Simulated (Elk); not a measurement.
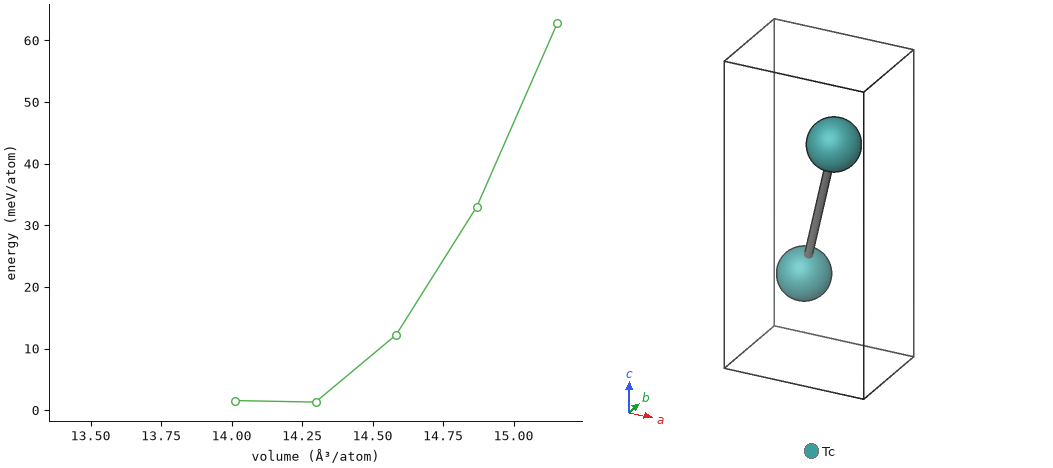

Plotted: energy against volume for Tc, space group P6_3/mmc (No. 194). The conventional cell is drawn beside the plot.

Cell as given: a = 2.740 Å, b = 2.740 Å, c = 4.398 Å, α = 90.00°, β = 90.00°, γ = 120.00°; 2 atoms.

Calculation (Elk 11.2.3 (patched build)): all-electron LAPW DFT, no spin polarisation; energies at scaled volumes of the given cell, shape and fractions fixed, counted from the fit's minimum, third-order Birch-Murnaghan fit. Level: r2SCAN.

k mesh 11×11×6; occupations Fermi–Dirac; smearing width 0.05 eV; potentials APW+lo converged; program settings rgkmax 10.

The points at volume 13.44 Å³/atom and 13.73 Å³/atom are left out of the plot. What values does the calculation give there?

```
volume (Å³/atom)  energy (meV/atom)
           13.44              41.24
           13.73              14.50
```

Note: meta-GGA through an approximate local potential; shape and atomic fractions are frozen while scaling, which makes layered, chain and framework solids too stiff.

The r2SCAN equation of state behind this (2 atoms in its input) took 21 min on 4 threads of AMD EPYC 9R14 (Zen 4). Launch command: `OMP_NUM_THREADS=4 elk`. The host was shared with other jobs, which can slow a run.
